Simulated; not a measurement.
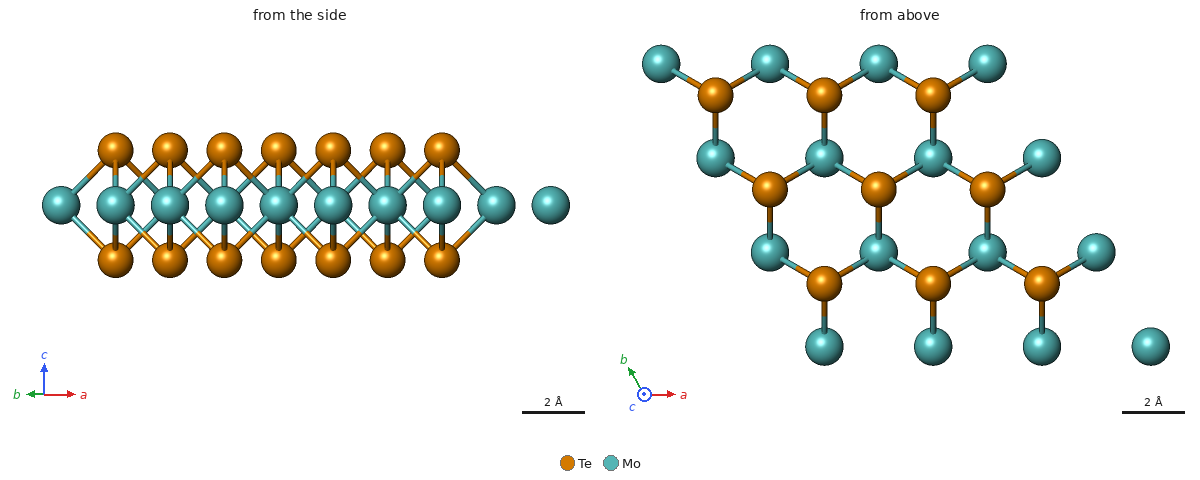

A ball-and-stick picture of a periodic sheet, seen from the side and from above. The surface normal points up in side views; the vacuum is left out. 3×3 cells are drawn in the plane, with atoms at the edges repeated.

The cell holds 2 Te, 1 Mo.

> Are the two faces alike, and what ends them?

The top face ends in Te, the bottom face in Te. The two faces are alike.

> Give the thickness from the bottom atom to the top atom.

About 3.5 Å from the lowest to the highest atom.

> Go down through the slab and list the planes.

Three planes: Te / Mo / Te.

> What is bonded to what?

Te is linked to three Mo in a trigonal pyramidal arrangement at about 2.7 Å. Around each Mo lie six Te in a trigonal prismatic arrangement at about 2.7 Å. The bonds build Te2Mo layers parallel to the surface.

The initial geometry was a structure listed in the Materials Project. It was relaxed with the program, DFT LDA, scalar-relativistic, plane waves, PAW under a constraint or pressure on the cell, so some stress remains.

Time and hardware: the LDA cell relaxation behind this (3 atoms in its input) took 2.4 min on one thread of Intel Xeon at 2.5 GHz (Skylake/Cascade Lake), with a peak memory of 0.5 GiB. The host was shared with other jobs. The program was a development build.
